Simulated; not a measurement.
# Fe2Si: exchange against strain, a fit and a prediction

How does one exchange coupling of Fe2Si follow strain? One row of the series is withheld as a test of the fit.

Program: an electronic-structure code. Level of theory: PBEsol; plane-wave spin-polarised DFT, collinear, default PAW files, exchange couplings from one run's states. Results are calculated unless marked as measured.

In doubt: couplings from runs with rigid moments are approximate, which bears on exchange couplings and what follows from them.

## (1) Set-up

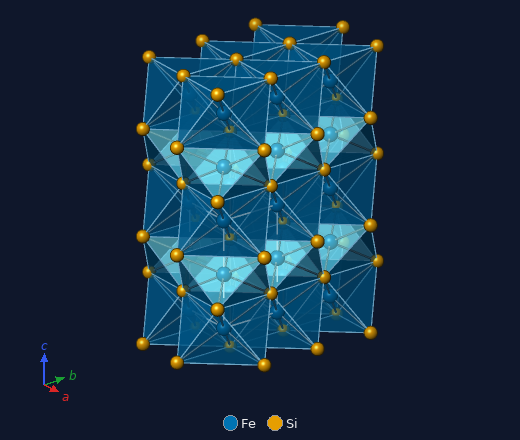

The starting structure, seen slightly off an axis (iron blue, silicon orange). 1×2×2 cells are drawn. Some periodic images of atoms are drawn too.

As a file:

```cif
data_structure
_symmetry_space_group_name_H-M 'P 1'
_symmetry_Int_Tables_number 1
_cell_length_a 4.0520
_cell_length_b 4.0520
_cell_length_c 5.0850
_cell_angle_alpha 90.000
_cell_angle_beta 90.000
_cell_angle_gamma 120.000
_cell_volume 72.30
loop_
_atom_site_label
_atom_site_type_symbol
_atom_site_fract_x
_atom_site_fract_y
_atom_site_fract_z
_atom_site_occupancy
Fe1 Fe 0.00000 0.00000 0.00000 1
Fe2 Fe 0.00000 0.00000 0.50000 1
Fe3 Fe 0.33333 0.66667 0.78000 1
Fe4 Fe 0.66667 0.33333 0.22000 1
Si5 Si 0.33333 0.66667 0.28000 1
Si6 Si 0.66667 0.33333 0.72000 1
```

## (2) The reference run

input.yaml

```yaml
crystal:
  lattice:
    - [4.052, 0.0, 0.0]
    - [-2.026, 3.5091349361, 0.0]
    - [0.0, 0.0, 5.085]
  atoms:
    - { symbol: Fe, position: [0.0, 0.0, 0.0], spin: 2.6 }
    - { symbol: Fe, position: [0.0, 0.0, 0.5], spin: 1.8 }
    - { symbol: Fe, position: [0.3333333333, 0.6666666667, 0.78], spin: 1.4 }
    - { symbol: Fe, position: [0.6666666667, 0.3333333333, 0.22], spin: 1.4 }
    - { symbol: Si, position: [0.3333333333, 0.6666666667, 0.28] }
    - { symbol: Si, position: [0.6666666667, 0.3333333333, 0.72] }
magnetization:
  spin_polarized: true
kpoints:
  mp_grid: { grid: [10, 10, 8] }
  band_path:
    path:
      - [0.0, 0.0, 0.0]
      - [0.5, 0.0, 0.0]
      - [0.3333333333, 0.3333333333, 0.0]
      - [0.0, 0.0, 0.0]
      - [0.0, 0.0, 0.5]
      - [0.5, 0.0, 0.5]
      - [0.3333333333, 0.3333333333, 0.5]
    npoints: 11
hamiltonian:
  xc: pbesol
scf:
  occupations: { method: fermi_dirac, width: 0.05 }
  lower_state_search: "off"
output:
  write_bands: true
  eigenstates:
    nscf_kmesh: { grid: [10, 10, 8] }
    top_band: c72
    exchange_couplings: { magnetic: [{ species: Fe }], moments: rigid }
checkpoint:
  read: ground.run
```

Started as:

```bash
> dft run input.yaml --threads 4 --pin off --max-ram 8192MiB --backend cpu --events-out ev --progress --plain --runs-dir out
```

Numbers of over 12 decimals in the logs are rounded to 6 here.

What it wrote:

```text
[...]
k-point 0 ↑: bands = [... 32 lower, 14.5499, 14.7108, 14.7108, 15.2115, 15.4670, 15.4670, 16.1313, 18.1896, ... 8 higher]
  k-point 1 ↑: bands = [... 32 lower, 14.4729, 14.7412, 14.7412, 15.1236, 15.4453, 15.4453, 16.4048, 18.1050, ... 8 higher]
  k-point 2 ↑: bands = [... 32 lower, 14.4794, 14.8068, 14.8068, 14.8800, 15.3879, 15.3879, 17.0955, 17.9786, ... 8 higher]
  k-point 93 ↓: bands = [... 32 lower, 15.9365, 16.1031, 16.4548, 16.5358, 16.5842, 16.5883, 16.7709, 17.0392, ... 8 higher]
[key lines of the parts left out:]
SCF converged after 3 iterations
Magnetization: 6.9264 μB (39.4632 up, 32.5368 down)
Free energy (F): -19040.117621 eV
Fermi energy:    15.975744 eV
```

Wall time 26 s (4 threads of Intel Xeon Platinum 8559C (Emerald Rapids), shared host); peak memory 1.1 GiB.

The state is ferromagnetic, the couplings are taken by the formula for rigid moments, and E = −Σ J_ij e_i·e_j over ordered pairs of unit vectors. The series follows the Fe–Fe pairs at 2.54 Å that are the strongest in this run. The other runs scale the cell and the atoms with it by 1 + ε, without relaxing, and converge the same order anew.

## (3) The series

| strain ε (%) | J (meV) | mean-field temperature (K) | largest moment (μB) | cheapest rotation on the mesh | gap |
| --- | --- | --- | --- | --- | --- |
| -4 | 25.73 | 670 | 2.42 | not negative | none |
| -2 | ? | ? | ? | ? | ? |
| -1 | 29 | 826 | 2.52 | not negative | none |
| 0 | 30.32 | 839 | 2.56 | not negative | none |
| +1 | 32.15 | 893 | 2.61 | not negative | none |
| +2 | 32.92 | 937 | 2.65 | not negative | none |
| +4 | 36.92 | 1038 | 2.74 | not negative | none |

The cheapest rotation is the lowest energy of a small turn of the moments; a negative one marks a state that is not the lowest by its couplings. Wanted: J at strain ε = -2 %.

## (4) The fit

J is a net of several terms, and no law is assured; as a first guess try a power of the distance, |J| ∝ d^(−n), a straight line of ln|J| against ln(1 + ε): ln|J| = a + b ln(1 + ε), with n = −b.

| x = ln(1 + ε) | y = ln\|J\| | x − x̄ | y − ȳ | fit |
| --- | --- | --- | --- | --- |
| -0.04082 | 3.248 | -0.0438 | -0.186 | 3.238 |
| -0.01005 | 3.367 | -0.0131 | -0.0660 | 3.375 |
| 0 | 3.412 | -0.00302 | -0.0215 | 3.420 |
| 0.009950 | 3.470 | 0.00693 | 0.0371 | 3.464 |
| 0.01980 | 3.494 | 0.0168 | 0.0607 | 3.508 |
| 0.03922 | 3.609 | 0.0362 | 0.175 | 3.595 |

With x̄ = 0.003017 and ȳ = 3.433, least squares gives b = Σ(x − x̄)(y − ȳ)/Σ(x − x̄)² = 4.461 and a = ȳ − b x̄ = 3.420. At x = -0.02020 the line gives y = 3.330, so J = 27.9 meV.

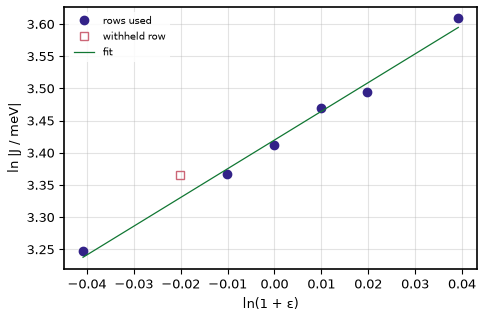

The straight-line fit, with the withheld run beside it.

## (5) Outcome

```
J predicted by the fit                     : 27.9 meV
J of the withheld run                      : 28.9 meV
mean-field temperature of the withheld run : 822 K
largest moment of the withheld run         : 2.49 μB
its cheapest rotation and gap              : not negative, none
```

The fit predicts 27.9 meV, and the withheld run gave 28.9 meV: a miss of 3.5 %. The line holds the rows used within 2 % of J. The mean exponent is n = -4.5; between neighbouring rows it runs from -5.9 to -2.4. This coupling grows as the lattice expands, against what falling overlap alone would give. At constrained moments the reference run gives 34.6 meV for these pairs.

What this leaves open: Computed site moments are counted inside spheres whose size follows the cell. Couplings at rigid moments can miss size and sign. Atoms were strained with the cell and not relaxed. Temperatures are mean-field values for classical spins, which lie above the model's own transition. Against total energies, these couplings put the other orders at 35 meV («antiferro q=(0,0,1/2) +−+−−++−», self-consistent 32) and 106 meV («antiferro q=(0,1/2,0) +−−+−++−», self-consistent 88) a magnetic atom above «ferro ++++» (free energies at a smearing of 0.05 eV; pairs out to 7.4 Å, the last 1 Å of which moves the sums by up to 13 meV; q in fractions of the reciprocal vectors of the smallest cell). The cell is a database entry; whether it is the phase that this substance takes at low temperature was not checked, so the results belong to this structure alone. The program's own search for lower states was off in the run that this rests on.

[Logs and program files are shortened in this print: banners, set-up blocks, solver, clock and traceback lines can be left out without a mark of their own.]

[Logs are printed without paths, hosts, clocks, repeated set-up lines and the standing remarks that a program may print on its own settings, such as how far it seeks lower states.]

[Hosts, paths, dates, database ids (printed as entryN), source tags and the programs' standing remarks are cut or masked in the printed files.]

[Where a cell is said to come from a database of computed structures, the database is the Materials Project.]
